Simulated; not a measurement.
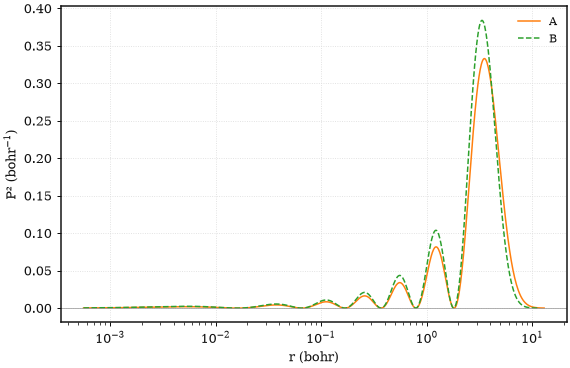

Two charge states of thorium were computed: Th in [Rn] 6d2 7s2 (6d3/2: 2); Th⁺ in [Rn] 6d1 7s2 (6d3/2: 1). Level of theory: Dirac Kohn-Sham, PBEsol, spin-unpolarised, spherical densities, finite nucleus. Computed with the in-house radial solver.

The plot shows P² of the 7s orbital in both runs (large components where relativistic).

Question: Assign A and B.

Answer: A is Th in [Rn] 6d2 7s2 (6d3/2: 2) (⟨r⟩ = 4.07 bohr, eigenvalue −4.36 eV); B is Th⁺ in [Rn] 6d1 7s2 (6d3/2: 1) (⟨r⟩ = 3.71 bohr, eigenvalue −10.1 eV). Fewer electrons screen less, so the orbital shrinks.

Of two timed runs behind this, the shorter took 0.25 s of wall time and the longer 0.26 s, on one thread (processor not recorded).
